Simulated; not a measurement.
**Geometry relaxation of SiH$_{2}$OF$_{2}$**

- system: SiH$_{2}$OF$_{2}$
- method: RKS PBE0-D4/def2-TZVP

Figures and captions count atoms from 1; the log counts them from 0 in places.

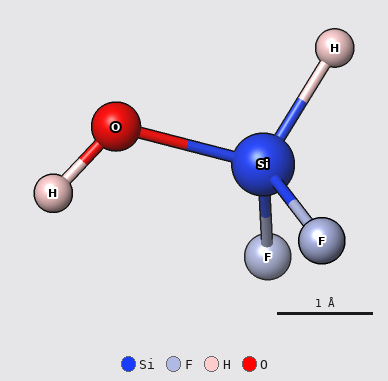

The input geometry (ball-and-stick view, seen at a tilt). Bond lengths as drawn: F–Si 1.58 Å, H–O 0.97 Å, H–Si 1.46 Å and O–Si 1.63 Å.

### Input
```yaml
crystal:
  periodic: [false, false, false]
  atoms:
    - {symbol: Si, position_ang: [-2.024446, 0.680512, -0.061003]}
    - {symbol: F, position_ang: [-1.912284, -0.762940, -0.695898]}
    - {symbol: F, position_ang: [-2.528535, 1.633630, -1.213522]}
    - {symbol: H, position_ang: [-2.951489, 0.694342, 1.067967]}
    - {symbol: O, position_ang: [-0.558285, 1.159677, 0.466683]}
    - {symbol: H, position_ang: [0.200066, 1.071648, -0.124760]}
basis:
  gaussian: {orbitals: def2-TZVP}
hamiltonian: {xc: pbe0, dispersion: d4}
relax: {f_tol: 0.005, max_steps: 200}
```

Launch command:
```bash
dft run in.yaml --threads 4 --pin off --events-out ev --progress --plain --max-ram 46080MiB --backend cpu
```

### Log
```
Functional definition: PBE0
  name "PBE0"
  cite "Adamo & Barone, J. Chem. Phys. 110, 6158 (1999) doi:10.1063/1.478522"
  cite "Perdew, Burke & Ernzerhof, Phys. Rev. Lett. 77, 3865 (1996) doi:10.1103/PhysRevLett.77.3865"
  parent pbe
  parameter a = 0.25
  parameter kappa = 0.804
  parameter beta = 0.06672455060314922
  exchange = (1 - a)*pbe_x(kappa = kappa, mu = beta*pi^2/3) + a*exact_x
  correlation = pbe_c(beta = beta)
819 factors; their error is unknown
mean field evaluation 1: about -15383.2997 eV, gradient 6.4e1 eV
mean field evaluation 2: about -15375.8856 eV, gradient 9.3e1 eV
mean field evaluation 4: about -15389.0070 eV, gradient 3.8e0 eV
mean field evaluation 8: about -15389.0877 eV, gradient 2.2e-2 eV
mean field -15389.08772129 eV, -565.5385426590 hartree, gradient 1.4e-5 eV, S^2 0.000000; 0 other end points of the search recorded, 0 dependent functions left out
the calculation of the forces begins
reference -15389.08774445 eV, -565.5385435102 hartree; 21, 21 occupied and 121, 121 virtual orbitals, 819 factors
relax step   1: F+E_penalty+E_count = -15389.16231317 eV  Δ(F+E_penalty+E_count) = +0.000e0 eV  max|allowed force component| = 7.508e-1 eV/Å  Δτ_max = 0.0000 Å  (26 SCF iters, accepted)
these checks for a lower state are left out or cut short: starts, cluster_reference, orbital_swaps, neighbouring_geometries, increment
819 factors; their error is unknown
mean field evaluation 16: about -15389.0301 eV, gradient 9.7e-1 eV
mean field -15389.09437179 eV, -565.5387870604 hartree, gradient 8.9e-6 eV, S^2 0.000000; 0 other end points of the search recorded, 0 dependent functions left out
the calculation of the forces begins
reference -15389.09439490 eV, -565.5387879097 hartree; 21, 21 occupied and 121, 121 virtual orbitals, 819 factors
relax step   2: F+E_penalty+E_count = -15389.16894512 eV  Δ(F+E_penalty+E_count) = -6.632e-3 eV  max|allowed force component| = 4.217e-1 eV/Å  Δτ_max = 0.0084 Å  (31 SCF iters, accepted)
these checks for a lower state are left out or cut short: starts, cluster_reference, orbital_swaps, neighbouring_geometries, increment
819 factors; their error is unknown
mean field -15389.09759651 eV, -565.5389055666 hartree, gradient 8.8e-6 eV, S^2 0.000000; 0 other end points of the search recorded, 0 dependent functions left out
the calculation of the forces begins
reference -15389.09761957 eV, -565.5389064141 hartree; 21, 21 occupied and 121, 121 virtual orbitals, 819 factors
relax step   3: F+E_penalty+E_count = -15389.17216658 eV  Δ(F+E_penalty+E_count) = -3.221e-3 eV  max|allowed force component| = 4.865e-2 eV/Å  Δτ_max = 0.0103 Å  (30 SCF iters, accepted)
these checks for a lower state are left out or cut short: starts, cluster_reference, orbital_swaps, neighbouring_geometries, increment
819 factors; their error is unknown
mean field evaluation 32: about -15389.0984 eV, gradient 2.0e-1 eV
mean field -15389.09846775 eV, -565.5389375841 hartree, gradient 8.6e-6 eV, S^2 0.000000; 0 other end points of the search recorded, 0 dependent functions left out
the calculation of the forces begins
reference -15389.09849082 eV, -565.5389384321 hartree; 21, 21 occupied and 121, 121 virtual orbitals, 819 factors
relax step   4: F+E_penalty+E_count = -15389.17304225 eV  Δ(F+E_penalty+E_count) = -8.757e-4 eV  max|allowed force component| = 1.131e-1 eV/Å  Δτ_max = 0.0343 Å  (30 SCF iters, accepted)
these checks for a lower state are left out or cut short: starts, cluster_reference, orbital_swaps, neighbouring_geometries, increment
819 factors; their error is unknown
mean field -15389.09921877 eV, -565.5389651836 hartree, gradient 8.6e-6 eV, S^2 0.000000; 0 other end points of the search recorded, 0 dependent functions left out
the calculation of the forces begins
reference -15389.09924186 eV, -565.5389660321 hartree; 21, 21 occupied and 121, 121 virtual orbitals, 819 factors
relax step   5: F+E_penalty+E_count = -15389.17379067 eV  Δ(F+E_penalty+E_count) = -7.484e-4 eV  max|allowed force component| = 1.904e-2 eV/Å  Δτ_max = 0.0270 Å  (30 SCF iters, accepted)
these checks for a lower state are left out or cut short: starts, cluster_reference, orbital_swaps, neighbouring_geometries, increment
819 factors; their error is unknown
mean field -15389.09928808 eV, -565.5389677308 hartree, gradient 8.5e-6 eV, S^2 0.000000; 0 other end points of the search recorded, 0 dependent functions left out
the calculation of the forces begins
reference -15389.09931117 eV, -565.5389685795 hartree; 21, 21 occupied and 121, 121 virtual orbitals, 819 factors
relax step   6: F+E_penalty+E_count = -15389.17385537 eV  Δ(F+E_penalty+E_count) = -6.471e-5 eV  max|allowed force component| = 2.258e-3 eV/Å  Δτ_max = 0.0107 Å  (30 SCF iters, accepted)
these checks for a lower state are left out or cut short: starts, cluster_reference, orbital_swaps, neighbouring_geometries, increment
819 factors; their error is unknown
mean field -15389.09928915 eV, -565.5389677702 hartree, gradient 8.5e-6 eV, S^2 0.000000; 0 other end points of the search recorded, 0 dependent functions left out
the calculation of the forces begins
reference -15389.09931225 eV, -565.5389686189 hartree; 21, 21 occupied and 121, 121 virtual orbitals, 819 factors
relax step   7: F+E_penalty+E_count = -15389.17385698 eV  Δ(F+E_penalty+E_count) = -1.606e-6 eV  max|allowed force component| = 1.329e-2 eV/Å  Δτ_max = 0.0071 Å  (31 SCF iters, accepted)
these checks for a lower state are left out or cut short: starts, cluster_reference, orbital_swaps, neighbouring_geometries, increment
819 factors; their error is unknown
mean field -15389.09929494 eV, -565.5389679829 hartree, gradient 8.1e-6 eV, S^2 0.000000; 0 other end points of the search recorded, 0 dependent functions left out
the calculation of the forces begins
reference -15389.09931803 eV, -565.5389688316 hartree; 21, 21 occupied and 121, 121 virtual orbitals, 819 factors
relax step   8: F+E_penalty+E_count = -15389.17386198 eV  Δ(F+E_penalty+E_count) = -4.999e-6 eV  max|allowed force component| = 3.632e-4 eV/Å  Δτ_max = 0.0017 Å  (23 SCF iters, accepted)
819 factors; their error is unknown
mean field evaluation 64: about -15389.0371 eV, gradient 2.0e-1 eV
```

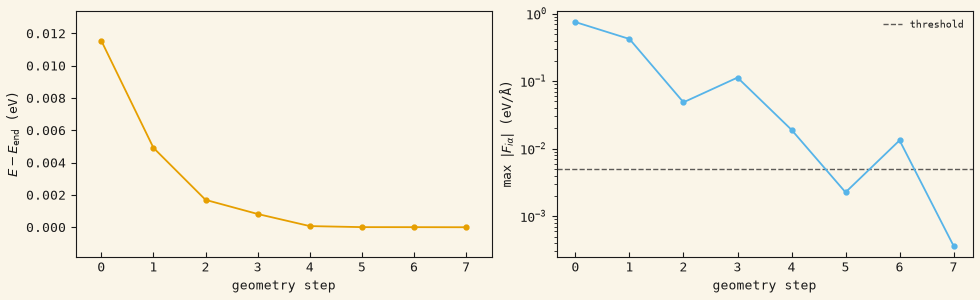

Progress of the relaxation, step by step (the first geometry is step 0 here and step 1 in the log).

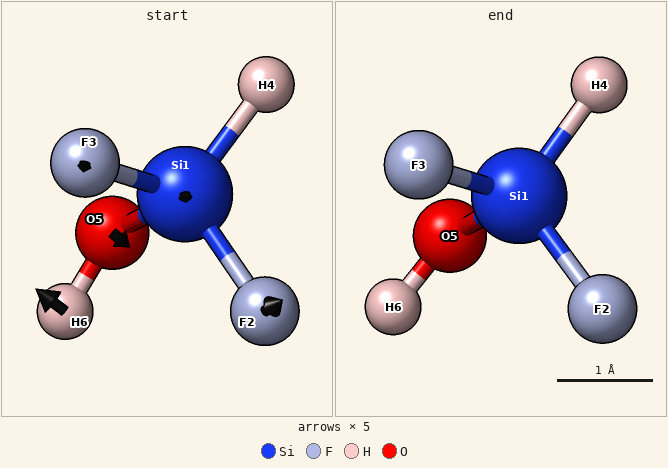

Before (left) and after (right) the relaxation, at one scale (ball-and-stick view, seen at a tilt). The black arrows give the displacements, magnified 5 times. H6 moves most after the best rigid fit: 0.081 Å. By element the largest moves are H 0.081 Å, F 0.058 Å, O 0.049 Å, Si 0.022 Å. Among the contacts that change: Si1–O5 1.630 → 1.614 Å, O5–H6 0.966 → 0.958 Å. Among the angles that change: Si1–O5–H6 118.8° → 120.9°. After 7 geometry steps the energy has fallen by 0.012 eV. Largest force component: 0.75 eV/Å at the start, 0.00036 eV/Å at the end. (Atoms are counted from 1 in the order of the input.)

```
mean field -15389.09929494 eV, -565.5389679829 hartree, gradient 1.2e-5 eV, S^2 0.000000; 1 other end points of the search recorded, 0 dependent functions left out
the calculation of the forces begins
reference -15389.09931803 eV, -565.5389688316 hartree; 21, 21 occupied and 121, 121 virtual orbitals, 819 factors
Total energy: -15389.17388507 eV, -565.5417091198 hartree
Atom 0 at    -2.006734     0.668342    -0.060304 Å, force    -0.000135     0.000138     0.000005 eV/Å
Atom 1 at    -1.967724    -0.781862    -0.696320 Å, force     0.000052    -0.000080    -0.000059 eV/Å
Atom 2 at    -2.508159     1.625764    -1.218354 Å, force     0.000098     0.000019    -0.000060 eV/Å
Atom 3 at    -2.943589     0.701431     1.062408 Å, force     0.000191    -0.000073     0.000102 eV/Å
Atom 4 at    -0.549392     1.111281     0.473560 Å, force    -0.000363     0.000144     0.000128 eV/Å
Atom 5 at     0.200625     1.151912    -0.121523 Å, force     0.000156    -0.000148    -0.000115 eV/Å
Dipole moment:     0.236640     0.063945     0.047878 e Å
```

### Trajectory as extended XYZ (Å, eV, eV/Å), 8 frames, from step=1 to step=8
```
6
Properties=species:S:1:pos:R:3:forces:R:3 step=1 energy=-15389.16231
Si   -2.0244    0.6805   -0.0610    0.7508   0.1872   0.2629
F    -1.9123   -0.7629   -0.6959   -0.1159  -0.1159  -0.0597
F    -2.5285    1.6336   -1.2135   -0.1581   0.0495  -0.1194
H    -2.9515    0.6943    1.0680   -0.0606  -0.0068  -0.0121
O    -0.5583    1.1597    0.4667   -0.1399  -0.1661  -0.2982
H     0.2001    1.0716   -0.1248   -0.2762   0.0521   0.2265
6
Properties=species:S:1:pos:R:3:forces:R:3 step=2 energy=-15389.16894
Si   -2.0161    0.6810   -0.0618    0.4217   0.1174   0.2104
F    -1.9195   -0.7657   -0.6955   -0.0625  -0.0607  -0.0474
F    -2.5331    1.6327   -1.2123   -0.0830   0.0248  -0.0891
H    -2.9499    0.6948    1.0630   -0.0239  -0.0024  -0.0053
O    -0.5557    1.1580    0.4669   -0.2120  -0.1133  -0.1378
H     0.1994    1.0760   -0.1209   -0.0403   0.0342   0.0692
6
Properties=species:S:1:pos:R:3:forces:R:3 step=3 energy=-15389.17217
Si   -2.0072    0.6812   -0.0615   -0.0476   0.0004   0.0487
F    -1.9295   -0.7683   -0.6965   -0.0089   0.0045  -0.0177
F    -2.5365    1.6303   -1.2128    0.0006  -0.0111  -0.0255
H    -2.9468    0.6960    1.0598    0.0062   0.0017   0.0021
O    -0.5566    1.1532    0.4670    0.0335  -0.0282  -0.0467
H     0.2016    1.0846   -0.1165    0.0162   0.0327   0.0391
6
Properties=species:S:1:pos:R:3:forces:R:3 step=4 energy=-15389.17304
Si   -2.0097    0.6754   -0.0644    0.0204   0.0010   0.0068
F    -1.9497   -0.7748   -0.6991   -0.0138  -0.0021  -0.0079
F    -2.5328    1.6266   -1.2171   -0.0043  -0.0060  -0.0095
H    -2.9405    0.6998    1.0639   -0.0014  -0.0008  -0.0074
O    -0.5558    1.1353    0.4613   -0.0842   0.0099   0.1131
H     0.2136    1.1145   -0.1050    0.0833  -0.0020  -0.0950
6
Properties=species:S:1:pos:R:3:forces:R:3 step=5 energy=-15389.17379
Si   -2.0073    0.6714   -0.0607   -0.0138  -0.0047  -0.0082
F    -1.9599   -0.7782   -0.6974   -0.0021  -0.0082  -0.0008
F    -2.5168    1.6255   -1.2177   -0.0010   0.0049  -0.0037
H    -2.9436    0.7005    1.0625    0.0012   0.0007   0.0020
O    -0.5518    1.1210    0.4705    0.0190   0.0045   0.0126
H     0.2045    1.1366   -0.1177   -0.0033   0.0027  -0.0019
6
Properties=species:S:1:pos:R:3:forces:R:3 step=6 energy=-15389.17385
Si   -2.0069    0.6694   -0.0606   -0.0019  -0.0003   0.0023
F    -1.9649   -0.7808   -0.6966   -0.0010  -0.0003  -0.0015
F    -2.5112    1.6260   -1.2181    0.0007  -0.0005  -0.0018
H    -2.9435    0.7012    1.0623    0.0000  -0.0001   0.0005
O    -0.5502    1.1146    0.4727    0.0016   0.0001   0.0015
H     0.2018    1.1466   -0.1203    0.0006   0.0011  -0.0009
6
Properties=species:S:1:pos:R:3:forces:R:3 step=7 energy=-15389.17386
Si   -2.0068    0.6681   -0.0602   -0.0019  -0.0019  -0.0051
F    -1.9687   -0.7821   -0.6964    0.0000  -0.0013   0.0010
F    -2.5077    1.6255   -1.2185   -0.0002   0.0017   0.0006
H    -2.9435    0.7016    1.0625    0.0003  -0.0001   0.0004
O    -0.5493    1.1102    0.4735    0.0133   0.0036  -0.0026
H     0.2010    1.1536   -0.1214   -0.0114  -0.0019   0.0058
6
Properties=species:S:1:pos:R:3:forces:R:3 step=8 energy=-15389.17386
Si   -2.0067    0.6683   -0.0603   -0.0001   0.0001   0.0000
F    -1.9677   -0.7819   -0.6963    0.0001  -0.0001  -0.0001
F    -2.5082    1.6258   -1.2184    0.0001   0.0000  -0.0001
H    -2.9436    0.7014    1.0624    0.0002  -0.0001   0.0001
O    -0.5494    1.1113    0.4736   -0.0004   0.0001   0.0001
H     0.2006    1.1519   -0.1215    0.0002  -0.0001  -0.0001
```

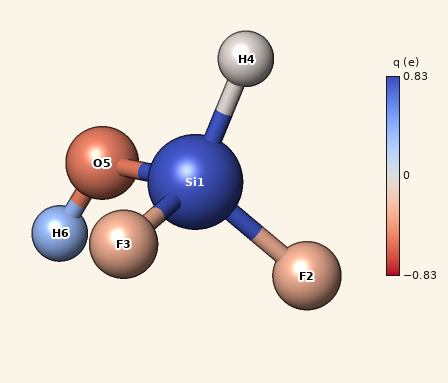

Mulliken charges, as the colour of each atom (ball-and-stick view, seen at a tilt; atoms are numbered from 1 in the order of the input; Mulliken charges depend strongly on the basis). By element: Si +0.79, F −0.29, H −0.03 to +0.34 and O −0.51 e.

### Summary

| quantity | value |
| --- | --- |
| outcome | converged |
| total energy | −15389.1739 eV |
| mean-field energy | −15389.0993 eV |
| dispersion energy | −0.0746 eV |
| SCF solution under orbital rotations | stable |
| largest force (length of the vector) at the end | under 0.001 eV/Å |
| dipole moment | 1.20 D |
| hardware | 4 CPU threads, shared host |
| wall time | 7.5 s (CPU time 26 s) |
| peak memory | 0.68 GiB |

Hardware: 4 threads of AMD EPYC 7R13. The machine was shared with other jobs. The program was a development build.
